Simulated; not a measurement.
# Atomic motion in the optical modes of BaF₂

Frankdicksonite (BaF₂), cubic, space group Fm3̄m (No. 225). Drawn are two of the zone-centre modes. The arrows give direction and relative size of each atom's displacement. Modes computed with LDA by linear response (a plane-wave cutoff of 1143 eV and 8 × 8 × 8 k-points).

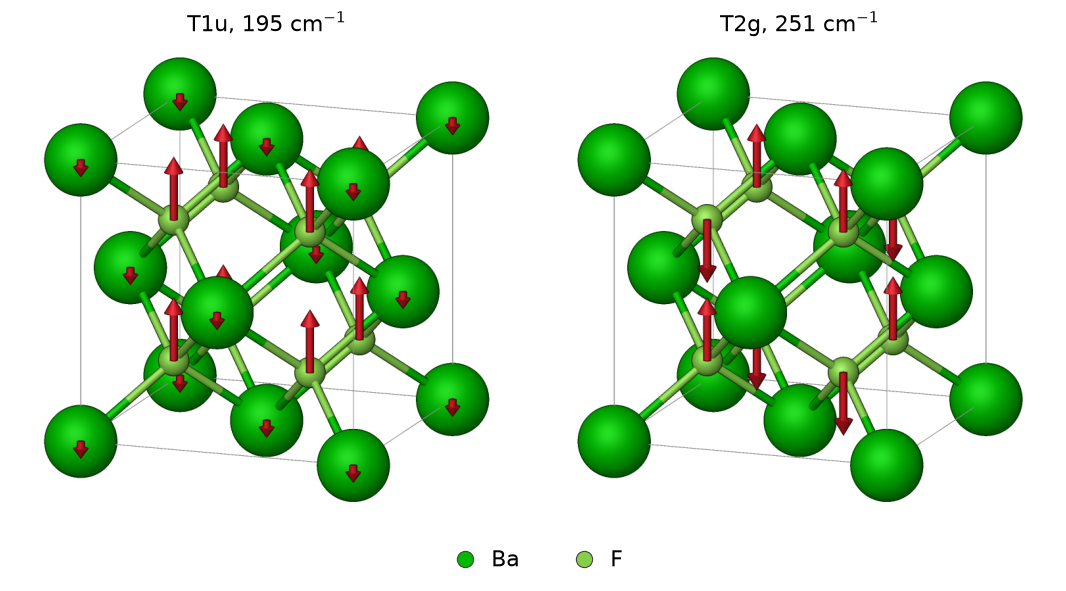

- The T1u mode at 195 cm⁻¹ is threefold, so the motion can also point elsewhere; in it F has 78 % of the kinetic energy. It absorbs infrared light.
- The T2g mode at 251 cm⁻¹ is threefold, so the motion can also point elsewhere; in it only F atoms move. It is seen in Raman scattering.
- For polar vibrations these are the transverse frequencies; the longitudinal partner, which the crystal's own electric field lifts, lies higher.

The run (DFPT phonons and Raman tensors, LDA, BaF2, 3 atoms, k-mesh 8×8×8, cutoff 1142.9 eV) took 4 min on 4 threads of Arm Neoverse V1, shared host.
